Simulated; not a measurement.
# Run report: Ti$_{3}$HN$_{3}$, single-point calculation

System: Ti$_{3}$HN$_{3}$ (slab, 7 atoms in the cell).
Method: DFT, PBE, plane waves, PAW, PAW set soft_1, no spin polarisation.

The structure derives from an entry of the Crystallography Open Database. Figures and captions count atoms from 1; the log counts them from 0 in places.

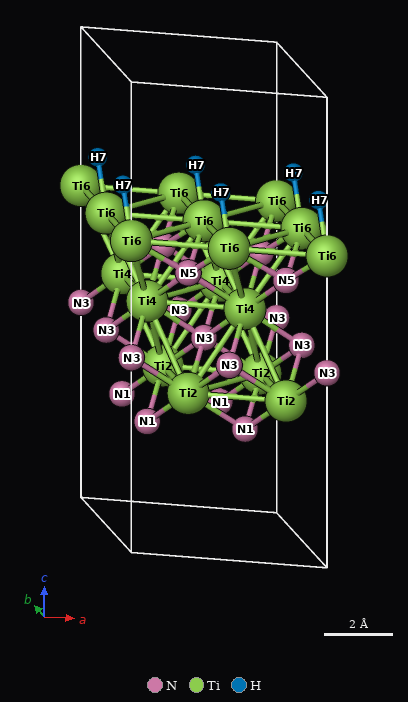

The structure as given in the input (ball-and-stick view of the 2 × 2 repeat of the cell, with the vacuum cut short, seen slightly off an axis; atoms are numbered from 1 in the order of the input).

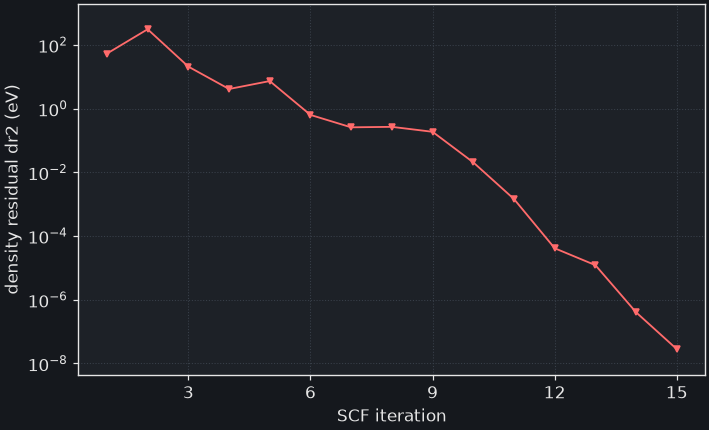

Convergence of the self-consistent field: density residual dr2 against the SCF iteration. The residual comes down, with one marked jump up, by a factor of about 6, at step 2.

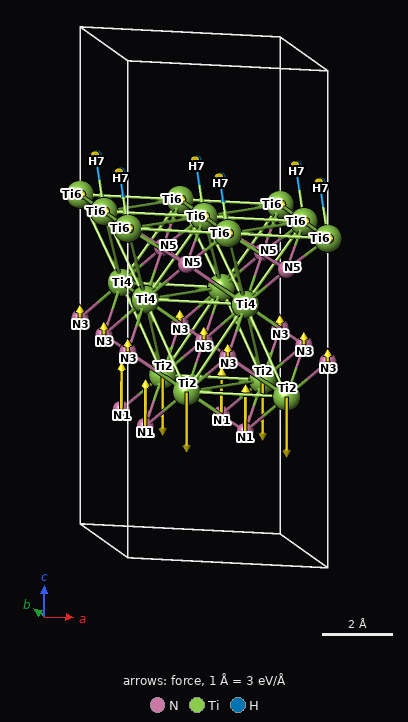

Forces on the atoms as yellow arrows (ball-and-stick view of the 2 × 2 repeat of the cell, with the vacuum cut short, seen slightly off an axis; atoms are numbered from 1 in the order of the input); the smallest are left out. The largest act on Ti2 (5.50 eV/Å); N1 (4.27 eV/Å). The geometry is not a stationary point of this energy.

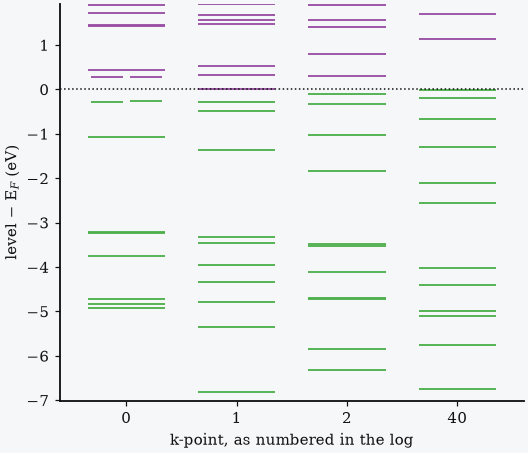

Kohn–Sham levels near the Fermi level (dotted) at the few k-points that the log prints; levels within 0.02 eV of each other stand side by side. The system is metallic on the full mesh.

The input that produced these results follows, with the program's output.

Input:
```yaml
crystal:
  lattice:
    - [3.0028555063, 0.0, 0.0]
    - [-1.5014277532, 2.6005491524, 0.0]
    - [0.0, 0.0, 21.5541471692]
  atoms:
    - { symbol: "N", position: [0.3333333333, 0.6666666667, 0.1855791356] }
    - { symbol: Ti, position: [0.6666666667, 0.3333333333, 0.2424549943] }
    - { symbol: "N", position: [0.0, 0.0, 0.2993308528] }
    - { symbol: Ti, position: [0.3333333333, 0.6666666667, 0.357509783] }
    - { symbol: "N", position: [0.6666666667, 0.3333333333, 0.4147299344] }
    - { symbol: Ti, position: [0.0, 0.0, 0.4664599852] }
    - { symbol: H, position: [0.0, 0.3333333333, 0.5331726876] }
basis:
  ecutwfc: 420
kpoints:
  mp_grid: { grid: [9, 9, 1] }
hamiltonian:
  xc: pbe
  pseudopotentials: { kind: paw, paw: { folder: soft_1 } }
scf:
  occupations: { method: cold, width: 0.05 }
output:
  forces: true
  eigenvalues: true
efield:
  axis: 3
  dipole_correction: true
  ramp_width: 0.04
```

Launch command:
```bash
dft run input.yaml --threads 2 --pin off --max-ram 6144MiB --backend cpu --events-out ev --progress --plain --runs-dir out
```

Output:
```
Engine: dft, x86_64-unknown-linux-gnu
Pseudopotentials: kind: paw
Pseudopotential: N, paw, valence charge 5, recommended cutoff 420 eV (normal), [file]
Pseudopotential: Ti, paw, valence charge 12, recommended cutoff 420 eV (normal), [file]
Pseudopotential: H, paw, valence charge 1, recommended cutoff 420 eV (normal), [file]
Functional definition: PBE
  parameter kappa = 0.804
  parameter beta = 0.06672455060314922
  exchange = pbe_x(kappa = kappa, mu = beta*pi^2/3)
  correlation = pbe_c(beta = beta)
Crystal: 7 atoms, lattice volume = 168.318 Å³
Basis set: ecut = 420 eV, 3205 PW (Γ), exchange–correlation on 48×48×300 points (8 copies of the dense FFT grid, shifted against one another)
Bands: 33, of which v1, the nominal top of the filled ones, is band 26 counted from 1 (25 counted from 0)
Symmetry: 1 space group operations
Space group: P1 (ITA 1), of the structure as read, at distance tolerance 5.5e-5 Å
k-points: 41 of 81 (time reversal used)
Non-local potential: N, projectors of the file, l = 0: 2, l = 1: 2, l = 2: 1
Non-local potential: Ti, projectors of the file, l = 0: 3, l = 1: 2, l = 2: 3, l = 3: 1
Non-local potential: H, projectors of the file, l = 0: 2, l = 1: 1
PAW form: soft (Blöchl's): semilocal exchange-correlation on the pseudo side does not see the compensation charge
PAW one-centre angular grid: N, 110 points (default); XC on 64 Gauss nodes
PAW one-centre angular grid: Ti, 590 points (default); XC on 64 Gauss nodes
PAW one-centre angular grid: H, 110 points (default); XC on 64 Gauss nodes
Initial density: superposition of atomic densities (neutral atoms: chi_scale 0, normalization atom)
Initial wavefunctions: pseudopotential atomic-orbital guess
Functional: x = pbe(κ = 0.804, μ = 0.2195149727645171), c = pbe(β = 0.06672455060314922)
SCF iter   1: F=—  HF=-8680.727741 eV  |F-HF|=—  |Δ(HF+E_count)|=         —  Δρ=1.27e-1  dr2=5.30e1  ethr=3.10e-3  p=-0.000 e·Å  D=-1.82e-6 V/Å  ΔV_dip=0.00 eV  dr2_dipole=1.12e1  V_vac-E_F(+/−)=8.33/8.33 eV  ⟨swp⟩=8.5  Hψ=7123  notcnv=0
efield: sawtooth ramp at fractional position 0.8394 (placed from the atoms, in the widest stretch of the axis that holds none; the zero of the levels goes with the place), width 0.0400; the density the first Hamiltonian is built on has a dipole p = -0.000 e·Å; the dipole correction subtracts the counter field D = -1.82e-6 V/Å, which shifts the + side's vacuum level by +0.00 eV against the − side's; the planar-averaged density in the ramp window peaks in size at 3.8e-6 e/Å³
preconditioner: auto → LDOS  [metal: Δε(μ)=0.038 eV  Ē_g=9.623 eV  σ=0.050 eV  W_gap=0.43  n_scr=14 (ndim 8)  ℏωp=15.1 eV  f_vac=0.534  D(μ)=2.29/eV (n_scr^D=10)  β→1.0]
SCF iter   2: F=—  HF=-8705.514051 eV  |F-HF|=—  |Δ(HF+E_count)|=    2.48e1  S|Δr|=    0.00e0  Δρ=2.97e-1  dr2=3.08e2  ethr=3.10e-3  p=0.392 e·Å  D=4.22e-1 V/Å  ΔV_dip=-9.09 eV  dr2_dipole=6.33e1  V_vac-E_F(+/−)=4.85/13.94 eV  ⟨swp⟩=6.8  Hψ=4841  notcnv=0  defer=82  recentre
SCF iter   3: F=—  HF=-8674.552528 eV  |F-HF|=—  |Δ(HF+E_count)|=    3.10e1  S|Δr|=    0.00e0  Δρ=5.71e-2  dr2=2.07e1  ethr=3.10e-3  p=0.028 e·Å  D=3.04e-2 V/Å  ΔV_dip=-0.65 eV  dr2_dipole=7.36e0  V_vac-E_F(+/−)=6.80/7.45 eV  ⟨swp⟩=4.9  Hψ=4035  notcnv=0  defer=62
SCF iter   4: F=—  HF=-8673.482776 eV  |F-HF|=—  |Δ(HF+E_count)|=    1.07e0  S|Δr|=    0.00e0  Δρ=3.47e-2  dr2=4.10e0  ethr=3.10e-3  p=0.084 e·Å  D=9.04e-2 V/Å  ΔV_dip=-1.95 eV  dr2_dipole=6.80e-1  V_vac-E_F(+/−)=5.78/7.72 eV  ⟨swp⟩=3.9  Hψ=2517  notcnv=0  defer=77
SCF iter   5: F=—  HF=-8673.097724 eV  |F-HF|=—  |Δ(HF+E_count)|=   3.85e-1  S|Δr|=    0.00e0  Δρ=2.27e-2  dr2=7.28e0  ethr=3.10e-3  p=0.126 e·Å  D=1.35e-1 V/Å  ΔV_dip=-2.92 eV  dr2_dipole=2.90e0  V_vac-E_F(+/−)=5.51/8.42 eV  ⟨swp⟩=2.7  Hψ=2071  notcnv=0  defer=67
SCF iter   6: F=—  HF=-8673.054640 eV  |F-HF|=—  |Δ(HF+E_count)|=   4.31e-2  S|Δr|=    0.00e0  Δρ=1.35e-2  dr2=6.30e-1  ethr=3.10e-3  p=0.115 e·Å  D=1.24e-1 V/Å  ΔV_dip=-2.67 eV  dr2_dipole=2.06e-2  V_vac-E_F(+/−)=5.58/8.25 eV  ⟨swp⟩=4.1  Hψ=2823  notcnv=0  defer=64
SCF iter   7: F=—  HF=-8673.019617 eV  |F-HF|=—  |Δ(HF+E_count)|=   3.50e-2  S|Δr|=    0.00e0  Δρ=7.10e-3  dr2=2.57e-1  ethr=1.21e-3  p=0.119 e·Å  D=1.28e-1 V/Å  ΔV_dip=-2.75 eV  dr2_dipole=6.40e-2  V_vac-E_F(+/−)=5.50/8.25 eV  ⟨swp⟩=2.6  Hψ=1983  notcnv=0  defer=65
SCF iter   8: F=—  HF=-8673.005934 eV  |F-HF|=—  |Δ(HF+E_count)|=   1.37e-2  S|Δr|=    0.00e0  Δρ=4.62e-3  dr2=2.66e-1  ethr=4.94e-4  p=0.117 e·Å  D=1.26e-1 V/Å  ΔV_dip=-2.71 eV  dr2_dipole=1.05e-1  V_vac-E_F(+/−)=5.48/8.19 eV  ⟨swp⟩=2.4  Hψ=1783  notcnv=0  defer=65
SCF iter   9: F=—  HF=-8673.001432 eV  |F-HF|=—  |Δ(HF+E_count)|=   4.50e-3  S|Δr|=    0.00e0  Δρ=3.12e-3  dr2=1.86e-1  ethr=4.94e-4  p=0.118 e·Å  D=1.27e-1 V/Å  ΔV_dip=-2.74 eV  dr2_dipole=7.79e-2  V_vac-E_F(+/−)=5.46/8.19 eV  ⟨swp⟩=2.1  Hψ=1432  notcnv=0  defer=64
SCF iter  10: F=—  HF=-8672.997250 eV  |F-HF|=—  |Δ(HF+E_count)|=   4.18e-3  S|Δr|=    0.00e0  Δρ=1.00e-3  dr2=2.04e-2  ethr=3.59e-4  p=0.121 e·Å  D=1.30e-1 V/Å  ΔV_dip=-2.81 eV  dr2_dipole=9.00e-3  V_vac-E_F(+/−)=5.43/8.24 eV  ⟨swp⟩=2.7  Hψ=1666  notcnv=0  defer=65
SCF iter  11: F=—  HF=-8672.997024 eV  |F-HF|=—  |Δ(HF+E_count)|=   2.26e-4  S|Δr|=    0.00e0  Δρ=2.98e-4  dr2=1.44e-3  ethr=3.92e-5  p=0.123 e·Å  D=1.33e-1 V/Å  ΔV_dip=-2.86 eV  dr2_dipole=5.54e-4  V_vac-E_F(+/−)=5.42/8.28 eV  ⟨swp⟩=1.9  Hψ=1637  notcnv=0  defer=66
SCF iter  12: F=—  HF=-8672.997000 eV  |F-HF|=—  |Δ(HF+E_count)|=   2.35e-5  S|Δr|=    0.00e0  Δρ=1.16e-4  dr2=4.11e-5  ethr=2.78e-6  p=0.123 e·Å  D=1.32e-1 V/Å  ΔV_dip=-2.85 eV  dr2_dipole=3.29e-6  V_vac-E_F(+/−)=5.42/8.27 eV  ⟨swp⟩=1.9  Hψ=1623  notcnv=0  defer=66
SCF iter  13: F=—  HF=-8672.997035 eV  |F-HF|=—  |Δ(HF+E_count)|=   3.51e-5  S|Δr|=    0.00e0  Δρ=4.05e-5  dr2=1.21e-5  ethr=7.90e-8  p=0.123 e·Å  D=1.32e-1 V/Å  ΔV_dip=-2.85 eV  dr2_dipole=4.23e-6  V_vac-E_F(+/−)=5.42/8.27 eV  ⟨swp⟩=2.3  Hψ=2057  notcnv=0  defer=66
SCF iter  14: F=—  HF=-8672.997035 eV  |F-HF|=—  |Δ(HF+E_count)|=   1.73e-9  S|Δr|=    0.00e0  Δρ=1.36e-5  dr2=4.00e-7  ethr=2.33e-8  p=0.123 e·Å  D=1.32e-1 V/Å  ΔV_dip=-2.85 eV  dr2_dipole=1.37e-9  V_vac-E_F(+/−)=5.42/8.27 eV  ⟨swp⟩=2.2  Hψ=1502  notcnv=0  defer=66
SCF iter  15: F=-8672.997035 eV  HF=-8672.997035 eV  |F-HF|=4.04e-9  |Δ(HF+E_count)|=   6.03e-8  S|Δr|=    0.00e0  Δρ=3.16e-6  dr2=2.79e-8  ethr=1.92e-10  p=0.123 e·Å  D=1.32e-1 V/Å  ΔV_dip=-2.85 eV  dr2_dipole=1.90e-9  V_vac-E_F(+/−)=5.42/8.27 eV  ⟨swp⟩=16.0  Hψ=7974  notcnv=0
SCF 1 converged in 15 iterations: F = -8672.997035 eV  dr2 = 2.79e-8
  greatest PAW one-centre occupation: 0.999 electrons in one spin orbital (limit 2), on the Ti atom at site 1 (counted from 0), in its partial waves of l = 0
SCF converged after 15 iterations
Stability not checked: this state was not tested for a lower state beside it, because cold or Methfessel-Paxton smearing, or corrected tetrahedra, fill the levels in a way that the test cannot read (fill_not_monotonic; see scf.lower_state_search)
Free energy (F): -8672.997035 eV
Harris-Foulkes:  -8672.997035 eV  (|F-HF|=4.04e-9)
Internal energy: -8672.996191 eV  (E = F + TS)
E sigma→0 (E₀):  -8672.996754 eV
Entropy (-TS):   -0.000844 eV (-0.121 meV/atom)
Fermi energy:    1.257120 eV
Dipole field:    D = 0.132055 V/Å  (p = 0.122836 e·Å, saw-weighted, corrected)
Work function:   Φ+ = 5.4205 eV   Φ− = 8.2668 eV
Levels:          The Fermi level and band energies are counted from a zero that moves with the ramp; work functions are not
--- Per-component energies (eV) ---
  E_band       = -1036.018652
  E_kinetic    = 1233.947160
  E_local      = -50822.090185  (includes V_loc(G=0)·N_el)
  E_nonlocal   = 285.317847
  E_hartree    = 24757.776427
  E_xc         = -536.159535
  E_vxc        = -674.637142  (∫ρ·V_xc dr)
  E_paw        = -3507.131454  (= ΣΔE_a)
  E_vpaw       = -576.548835  (= ΣTr[D̂ρ^β])
  E_aug_tail   = 0.001313  (compensation charges beyond the density's cutoff)
  E_efield     = 0.008111  (sawtooth field / dipole correction)
  E_vefield    = 2.461448  (∫n·V_field dr)
  E_ewald      = 19915.334124
  E_smearing   = -0.000844  (= −TS)
  E_closure    = -0.000000  (closes the sum)
  Σ components = -8672.997035   (vs F -8672.997035, Δ=0.00e0)
--- Forces (eV/Å), atoms counted from 1 ---
  atom   1  N      0.02591940     0.02502668     4.26948469
  atom   2  Ti     0.00612790    -0.00993193    -5.49896994
  atom   3  N     -0.01756835    -0.00887757     1.28155267
  atom   4  Ti    -0.00400313     0.01143317    -0.12618033
  atom   5  N     -0.09835968    -0.42838724    -0.02740819
  atom   6  Ti     0.66813261    -0.68905153     0.09862601
  atom   7  H     -0.58025340     1.09978079     0.00289192
  max |Σ_I F_I| component: 7.62e-6 eV/Å
--- Band table (eV; the first three rows and the last of 41) ---
  k-point 0: bands = ["-56.2966", "-55.9871", "-55.2235", "-32.7732", "-32.3735", "-32.3586", "-32.2934", "-32.0408", "-32.0371", "-31.5226", "-31.2663", "-31.2652", "-15.0728", "-13.8273", "-10.8898", "-5.7659", "-3.6610", "-3.5716", "-3.4699", "-2.4865", "-1.9864", "-1.9568", "0.1742", "0.9804", "0.9847", "1.5330", "1.5378", "1.6969", "2.6880", "2.7093", "2.9825", "3.1529", "3.2350"]
  k-point 1: bands = ["-56.2888", "-55.9803", "-55.2164", "-32.7553", "-32.4365", "-32.3768", "-32.2815", "-32.0887", "-32.0491", "-31.5124", "-31.3201", "-31.2774", "-14.9216", "-13.7791", "-10.8335", "-5.5593", "-4.0913", "-3.5251", "-3.0893", "-2.6968", "-2.1967", "-2.0609", "-0.1169", "0.7769", "0.9725", "1.2744", "1.5906", "1.7841", "2.7356", "2.8261", "2.9415", "3.1797", "3.4156"]
  k-point 2: bands = ["-56.2691", "-55.9631", "-55.1982", "-32.7135", "-32.5818", "-32.4100", "-32.2814", "-32.2047", "-32.0732", "-31.4882", "-31.4543", "-31.3066", "-14.5515", "-13.6585", "-10.6673", "-5.0605", "-4.5829", "-3.4722", "-3.4415", "-2.8587", "-2.2809", "-2.2326", "-0.5923", "0.2386", "0.9311", "1.1463", "1.5586", "2.0617", "2.6496", "2.8250", "3.1500", "3.5274", "3.6794"]
  k-point 40: bands = ["-56.2352", "-55.9338", "-55.1671", "-32.7991", "-32.6330", "-32.5085", "-32.4006", "-32.2410", "-32.1424", "-31.6537", "-31.4435", "-31.3836", "-14.0703", "-13.3357", "-10.2751", "-5.4835", "-4.4979", "-3.8510", "-3.7392", "-3.1562", "-2.7758", "-1.3062", "-0.8471", "-0.0480", "0.5953", "1.0544", "1.2484", "2.3822", "2.9525", "3.3875", "3.5878", "3.7372", "4.1220"]
```

Key numbers:

```tsv
quantity	value
outcome	converged
electrons treated	52
free energy	−8672.9970 eV
Fermi energy	1.257 eV
gap on the k-point mesh	none (metallic)
largest force (length of the vector)	5.499 eV/Å
hardware	2 threads of Intel Xeon @ 2.50GHz (Skylake/Cascade Lake), 32 GiB of memory available, shared host
wall time	15 s (CPU time 30 s)
peak memory	0.53 GiB
```

Remarks:

Settings chosen away from the usual ones: scf.occupations.method set to cold (from gaussian); scf.occupations.width set to 0.05 (from 0.1).
